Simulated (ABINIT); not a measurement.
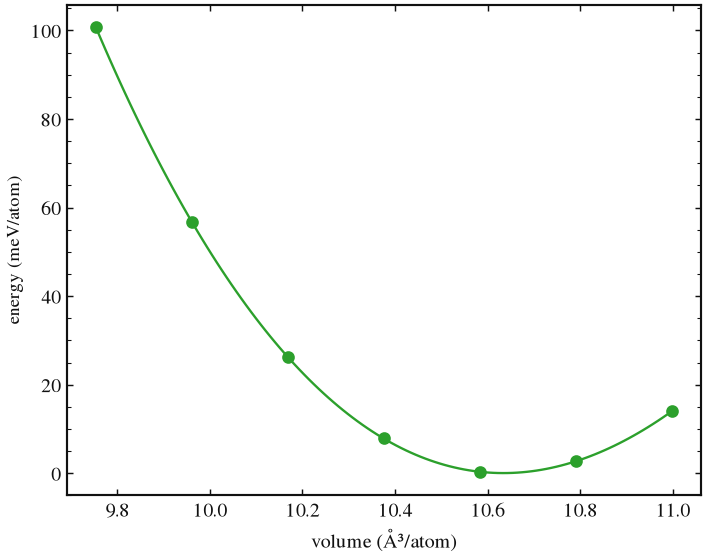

The figure shows the energy against volume for WC, space group P-6m2 (No. 187).

Structure:
```cif
data_structure
_symmetry_space_group_name_H-M 'P 1'
_symmetry_Int_Tables_number 1
_cell_length_a 2.9065
_cell_length_b 2.9065
_cell_length_c 2.8366
_cell_angle_alpha 90.000
_cell_angle_beta 90.000
_cell_angle_gamma 120.000
_cell_volume 20.75
loop_
_atom_site_label
_atom_site_type_symbol
_atom_site_fract_x
_atom_site_fract_y
_atom_site_fract_z
_atom_site_occupancy
W1 W 0.00000 0.00000 0.00000 1
C1 C 0.66667 0.33333 0.50000 1
```

How it was computed, with ABINIT 10.8.3: plane-wave DFT, no spin polarisation; energies at scaled volumes of the given cell, shape and fractions fixed, counted from the fit's minimum, third-order Birch-Murnaghan fit. Level: revPBE.

| setting | value |
| --- | --- |
| k mesh | 10×10×9 |
| occupations | Fermi–Dirac |
| smearing width | 0.05 eV |
| potentials | JTH PAW PBE v2.0 |
| wave cutoff | 517 eV |
| program settings | ecut fine grid 1034.03 eV |

From this curve and the settings, what does the calculation give for the pressure at the same points?

The pressure falls from 39.00 GPa at volume 9.75 Å³/atom to −12.21 GPa at 11.00 Å³/atom, and changes sign near 10.63 Å³/atom.

```json
{"volume (Å³/atom)": "9.75", "pressure (GPa)": "39.00"}
{"volume (Å³/atom)": "9.96", "pressure (GPa)": "28.11"}
{"volume (Å³/atom)": "10.17", "pressure (GPa)": "18.29"}
{"volume (Å³/atom)": "10.38", "pressure (GPa)": "9.42"}
{"volume (Å³/atom)": "10.58", "pressure (GPa)": "1.46"}
{"volume (Å³/atom)": "10.79", "pressure (GPa)": "-5.73"}
{"volume (Å³/atom)": "11.00", "pressure (GPa)": "-12.21"}
```

Caveats: pressures at fixed basis lie under the slope of the energies; shape and atomic fractions are frozen while scaling, which makes layered, chain and framework solids too stiff.

Run time: the revPBE equation of state behind this (2 atoms in its input) needed 86 s of wall time on one thread of Arm Neoverse V2. Launch command: `abinit run.abi > log 2>&1`. The host was shared with other jobs, which can slow a run.
